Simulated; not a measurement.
# AlN (F-43m): Br_N, q = −1, part 2 of 2

One charge state (−1) of a substitutional impurity in AlN (F-43m), run in a cell of 54 host atoms with 1 N taken out and 1 Br put in.

Plane-wave PAW DFT, r2SCAN; relaxation and single points of a defect supercell at fixed charge in a uniform background.

So far: Starting point; Geometry, r2SCAN.

## (2) Geometry, r2SCAN (continued)

Level of this step: plane-wave PAW DFT, r2SCAN; relaxation of all atoms of a defect supercell at fixed charge in a uniform background; PAW set soft_1.

Step by step:

```tsv
step	energy less that of the first step (eV)	largest force component (eV/Å)
1	0.0000	8.1364
2	-6.4548	2.8336
3	-8.7728	1.8031
4	-10.2929	1.4474
5	-10.8673	0.7605
6	-10.7356	1.3077
7	-11.0416	0.2495
8	-11.0521	0.1103
9	-11.0549	0.0122
10	-11.0549	0.0121
```

Relaxation step 6 was tried and not accepted.

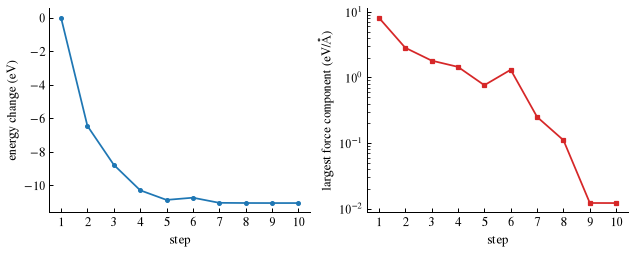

Energy and largest force along the relaxation.

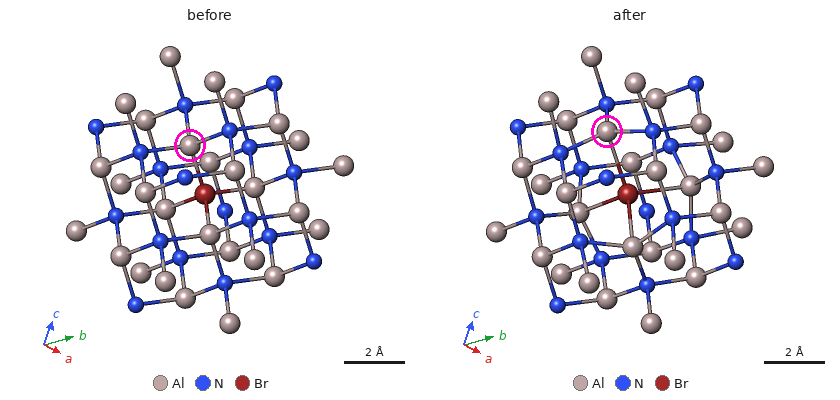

Before and after: the atoms that start within 5 Å of the centre. Al29, which moves most, is ringed if it is among them.

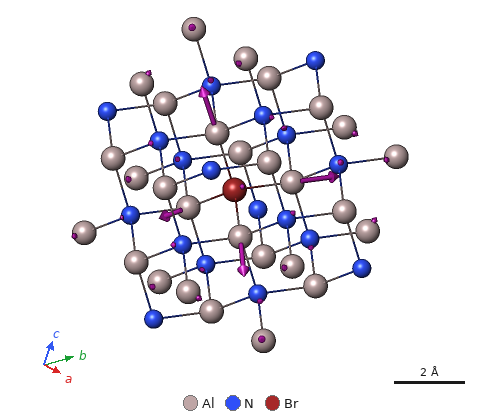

Displacements in the relaxation from the typed sites near the centre, exaggerated, the mean shift taken out; the longest in the cell stands for 0.56 Å.

The atoms that moved most (Å, from the sites as typed, ahead of the random displacement, the mean shift of all atoms taken out):

```tsv
atom	dx	dy	dz	length
Al29	0.317	0.315	-0.334	0.557
Al45	-0.333	0.314	0.316	0.556
Al33	0.315	-0.332	0.315	0.556
Al27	-0.229	-0.229	-0.230	0.397
N8	0.058	0.008	0.059	0.083
Al7	0.001	0.083	0.001	0.083
Al3	0.000	0.001	0.082	0.082
N4	0.058	0.057	0.007	0.081
```

The largest force component ends at 0.0121 eV/Å, within the tolerance of 0.02 eV/Å. The energy fell by 11.05 eV, counted from the randomly displaced start.

Neighbours of Br28 at the end:

```tsv
atom	distance (Å)
Al27	2.342
Al29	2.431
Al33	2.431
Al45	2.432
N30	3.070
N46	3.070
N34	3.071
N24	3.137
N16	3.137
N12	3.138
N40	3.139
N32	3.139
N44	3.140
N10	3.180
N22	3.181
N26	3.181
```

## (3) Levels and charges at this geometry

Defect states can disperse in a cell of this size, so the energy is taken again at a 2×2×2 shifted mesh, on the relaxed structure. This run also reports how far each state near the gap is spread, and the spin density at the nuclei.

The sampling is now a 2×2×2 shifted mesh.

qm1_M1.point/input.yaml

```yaml
crystal:
  checkpoint: "../qm1_M1.relax.run"
  host: checkpoint
total_charge: -1
basis:
  ecutwfc: 500
  xc_grid: 2
hamiltonian:
  xc: r2scan
  pseudopotentials: { kind: paw, paw: { folder: soft_1 } }
kpoints:
  mp_grid: { grid: [2, 2, 2], shift: [0.5, 0.5, 0.5] }
magnetization:
  spin_polarized: true
  initial_magnetization: 1
  spin_locking: { lock_magnetization: hard }
scf:
  occupations: { method: fermi_dirac, width: 0.01 }
  max_iter: 60
output:
  forces: true
  eigenvalues: true
  charged_corrections:
    epsilon: 4.64
    static_epsilon: 8.51
    defect_position: [0.416667, 0.416667, 0.416667]
  eigenstates: { localisation: true }
  populations: true
  efg: {}
checkpoint:
  read: "../qm1_M1.relax.run"
  write: "../qm1_M1.point.run"
  compress: false
  write_wavefunctions: false
  write_every: 100000
```

Command:

```console
dft run input.yaml --threads 4 --pin off --max-ram 7536MiB --backend cpu --events-out ev --progress --plain --runs-dir out
```

Numbers of over 12 decimals in the logs are rounded to 6 here.

Log:

```text
[...]
crystal.checkpoint: the structure is that of <dir>, a `relax` run, at its step 10: its result, under r2scan at a charge of -1 e; 54 atoms read, 0 with a starting moment; crystal.structure_sha256 for this input is
[...]
Crystal: 54 atoms, lattice volume = 563.102 Å³
Basis set: ecut = 500 eV, 14331 PW (Γ), exchange–correlation on 144×144×144 points (8 copies of the dense FFT grid, shifted against one another)
Bands: 164, of which v1, the nominal top of the filled ones, is band 110 counted from 1 (109 counted from 0)
Symmetry: 1 space group operations
[...]
k-points: 4 of 8 (time reversal used)
[...]
Stability of the state it starts from, as read at its close in the collinear treatment: not read, because the mixer in use, unlike msr1, does not test its closes by its own steps (another_mixer); its run was given moments
Starting moments: Σ|m| = 1 μB on 54 of 54 sites; this step starts from the density that it was given
[...]
SCF iter  11: F=-27456.436782 eV  HF=-27456.436782 eV  |F-HF|=1.01e-9  |Δ(HF+E_count)|=   9.43e-9  Δρ=6.75e-7 (↑6.75e-7 ↓6.68e-7)  dr2=7.02e-9  dr2_τ=8.69e-11  dr2_m=2.30e-10  M=1.000 μB ∫|m|=2.595 μB  ethr=1.60e-11  ⟨swp⟩=3.2  Hψ=3014  notcnv=0
SCF 1 converged in 11 iterations: F = -27456.436782 eV  dr2 = 7.02e-9
[...]
this state was not tested for a lower state beside it, because the mixer in use, unlike msr1, does not test its closes by its own steps (another_mixer; see scf.mixing.algorithm and scf.lower_state_search)
SCF converged after 11 iterations
Magnetization: 1.0000 μB (110.0000 up, 109.0000 down)
Absolute magnetization: 2.6089 μB (∫|ρ↑−ρ↓|, with the PAW one-centre terms)
[...]
Per-site moments (μB) at R_I (Å): [(0.00154341, 0.753428), (0.033205, 0.753428), (0.00164837, 0.774358), [... 51 left out ...]
Free energy (F): -27456.436782 eV
[...]
Internal energy: -27456.436782 eV  (E = F + TS)
E sigma→0 (E₀):  -27456.436782 eV
Fermi energy:    11.191363 (↑ 11.243162, ↓ 10.971722) eV
[...]
--- Forces (eV/Å), atoms counted from 1 ---
  atom   1  Al    -0.01337893    -0.00560357    -0.00996105
  atom   2  N     -0.07680508    -0.05205258    -0.07848457
  [... 23 atoms left out ...]
  atom  26  N     -0.02969707    -0.03446996     0.03689833
  atom  27  Al     0.02543254     0.01749363     0.03718208
  atom  28  Br    -0.01733538    -0.01684192    -0.00594975
  atom  29  Al    -0.04935447    -0.05074041     0.08569441
  atom  30  N     -0.02081657    -0.03004574    -0.07989946
  [... 2 atoms left out ...]
  atom  33  Al    -0.15006943     0.16755912    -0.14574939
  atom  34  N     -0.03782236    -0.18939419    -0.03458875
  [... 9 atoms left out ...]
  atom  44  N     -0.03662312    -0.00589530    -0.03845958
  atom  45  Al     0.08359103    -0.05087124    -0.04301021
  atom  46  N     -0.07453355    -0.02919613    -0.01794814
  [... 8 atoms left out ...]
  max |Σ_I F_I| component: 9.92e-3 eV/Å
--- PAW observables at the nuclei: V_zz in 10²¹ V/m², potentials from the cell's mean, atoms counted from 1 ---
  [... 50 lines on atoms farther from the defect left out ...]
  atom  26  N  V_zz =    +0.836232   η = 0.6795   by run symmetry: allowed
            electrostatic potential = -516.891868 V   contact ρ = 1411.114458 e/Å³   contact ρ_s (e/Å³): all electrons +0.035639, valence +0.035385
  atom  27  Al V_zz =    +6.711269   η = 0.0023   by run symmetry: allowed
[...]
atom  28  Br V_zz =    +2.912702   η = 0.0766   by run symmetry: allowed
[...]
atom  29  Al V_zz =    +3.720406   η = 0.1625   by run symmetry: allowed
[...]
atom  30  N  V_zz =    -0.765380   η = 0.2835   by run symmetry: allowed
[...]
atom  33  Al V_zz =    +3.827726   η = 0.1574   by run symmetry: allowed
[...]
atom  34  N  V_zz =    -0.885446   η = 0.6085   by run symmetry: allowed
[...]
atom  44  N  V_zz =    -0.882562   η = 0.8394   by run symmetry: allowed
[...]
atom  45  Al V_zz =    +3.731256   η = 0.1624   by run symmetry: allowed
[...]
atom  46  N  V_zz =    -0.762242   η = 0.2845   by run symmetry: allowed
[...]
--- Charged-cell corrections in eV (Makov–Payne, q = -1.000 e, ε = 4.640 of the electrons, 8.510 with the ions) ---
[...]
E_corr1          = +0.542727  (monopole, q²α_M/2εL)
  F Makov-Payne    = n/a  (the rows are of the electrons' constant alone; dft place-levels tells what screens the charge)
[...]
--- Band table (eV; the first three rows and the last of 8) ---
[...]
[... further k-points left out ...]
--- Löwdin populations: 54 sites ---
  site symbol       q [e]    m [muB]
     0     Al      1.9019     0.0093
     1      N      6.0603     0.0449
  [... 23 atoms left out ...]
    25      N      6.0628     0.0044
    26     Al      1.9770     0.0027
    27     Br      6.7876     0.0039
    28     Al      2.1141     0.2322
    29      N      6.0796     0.0464
  [... 2 atoms left out ...]
    32     Al      2.1070    -0.2170
    33      N      6.0763    -0.0340
  [... 9 atoms left out ...]
    43      N      6.0681     0.0367
    44     Al      2.1138     0.2317
    45      N      6.0795     0.0464
  [... 8 atoms left out ...]
  spilling = 0.009444 (of n_electrons = 219.000000)
```

Run time: 1.9 min. Hardware: 4 threads of Arm Neoverse V1, shared host; peak memory 3 GiB; 7.4 min of CPU time.

Under r2SCAN at a 2×2×2 shifted mesh the largest force component on this structure is 0.19 eV/Å, so it isn't at rest in these settings.

From eigenstates.tsv, first k-point; energies on the run's zero. The participation number counts the atoms that a state is spread over, of 54; bands count from 0.

```tsv
spin	band	energy (eV)	occupation	participation	largest share on	share
down	103	6.711	1.00	28.3	N36	0.06
down	104	6.713	1.00	28.1	N8	0.07
down	105	6.740	1.00	16.3	N40	0.11
down	106	6.949	1.00	18.2	N32	0.10
down	107	6.959	1.00	16.4	N12	0.13
down	108	10.391	1.00	11.7	Al33	0.22
down	109	11.815	0.00	36.5	Al27	0.06
down	110	11.942	0.00	39.3	Al7	0.06
down	111	12.230	0.00	44.4	Al27	0.06
down	112	12.554	0.00	46.4	Br28	0.04
down	113	12.691	0.00	45.4	Al27	0.05
up	104	6.700	1.00	28.2	N48	0.07
up	105	6.723	1.00	16.6	N16	0.10
up	106	6.931	1.00	18.0	N12	0.12
up	107	6.934	1.00	17.9	N16	0.11
up	108	10.385	1.00	19.5	Al29	0.12
up	109	10.416	1.00	18.8	Al45	0.11
up	110	11.803	0.00	28.8	Al33	0.11
up	111	12.152	0.00	37.0	Al27	0.08
up	112	12.492	0.00	44.5	Br28	0.06
up	113	12.555	0.00	46.5	Al13	0.04
up	114	12.666	0.00	45.6	Al33	0.05
```

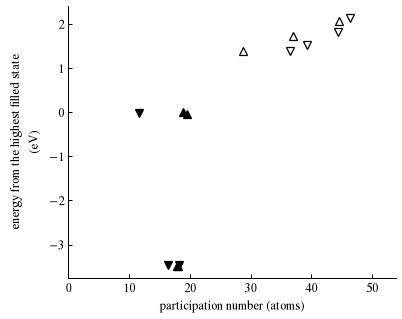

States next to the filling edge at the first k-point: energy against spread. Filled marks are occupied, open marks empty; triangles up and down are the spins.

Under r2SCAN at the first k-point of a 2×2×2 shifted mesh, the highest filled state is spin up, spread over 19 of 54 atoms, and the lowest empty one, 1.39 eV above it, is spin up, spread over 29 of 54 atoms.

Valence electrons by atom (Löwdin), nearest atoms first, with the excess over far atoms of the same element, which can also hold differences between inequivalent host sites (the log counts sites from 0):

```tsv
atom	distance from the centre (Å)	electrons	excess
Br28	0.06	6.788	-
Al27	2.29	1.977	0.037
Al45	2.44	2.114	0.174
Al33	2.45	2.107	0.167
Al29	2.46	2.114	0.174
N46	3.11	6.080	0.020
N34	3.12	6.076	0.017
N30	3.12	6.080	0.020
```

The largest moments in the atoms' spheres: N8 0.06, N30 0.03, N46 0.03, Al29 0.03, Al45 0.03, N2 0.03 μB.

From the caveats of place-levels on the r2SCAN run of this state at a 2×2×2 shifted mesh, each cut to its opening words:

- charge −1 (1 μB): it parts from the run at its places by a charge that spreads by about 1.5 Å along one vector (1.3 Å or more is wide), by its potential at epsilon 4.64, taken [...]
- charge −1 (1 μB): flagged: stability check not made

## (4) What came out

- charge: −1
- total moment: 1.00 μB, locked in the input
- energy gained in the first finished relaxation of this state as set up: 11.05 eV, from the randomly displaced start
- largest displacement from the ideal sites: 0.56 Å
- neighbours of Br28: Al 2.34, Al 2.43, Al 2.43, Al 2.43, N 3.07, N 3.07, N 3.07 Å
- move of Br28 off its site: 0.05 Å
- highest filled state at the first k-point: spin up, spread over 19 of 54 atoms
- lowest empty state at the first k-point: 1.39 eV above it, spin up, spread over 29 of 54 atoms

What this shows: At charge −1 the cell relaxes by 11.05 eV from its start (a figure that depends in part on that start) in its first finished relaxation; after the last one (r2SCAN) atoms stand up to 0.56 Å from the ideal sites; at the first k-point the highest filled state is spread over 19 of 54 atoms and the lowest empty one lies 1.39 eV above it. place-levels (r2SCAN) holds charge −1 at 1 μB, and puts (0/−1) at 4.13 eV above the valence top, with a gap of 3.92 eV. The energy fell by 11.055 eV from the randomly displaced start; against the sites as typed, Al29 ends farthest off, by 0.56 Å, once the mean shift is taken out. Against a neutral run at the same places, place-levels reads the difference in charge as wide (1.54 Å where it is widest against the cell, wide from 1.31 Å); the carrier so read can be that of either run. Limits: r2SCAN makes the gap too small and tends to spread out bound carriers; force components of up to 0.19 eV/Å remain in a run at the final settings.

[Logs are printed without paths, hosts, clocks, repeated set-up lines and the standing remarks that a program may print on its own settings, such as how far it seeks lower states.]

[Hosts, paths, dates, database ids (printed as entryN), source tags and the programs' standing remarks are cut or masked in the printed files.]

[A defect's name tells the site on which it was built; relaxed atoms can leave that site.]

[For some hosts the program warned that the k-mesh of the response run may be too coarse for force constants and the static dielectric constant; such warnings are not shown here.]
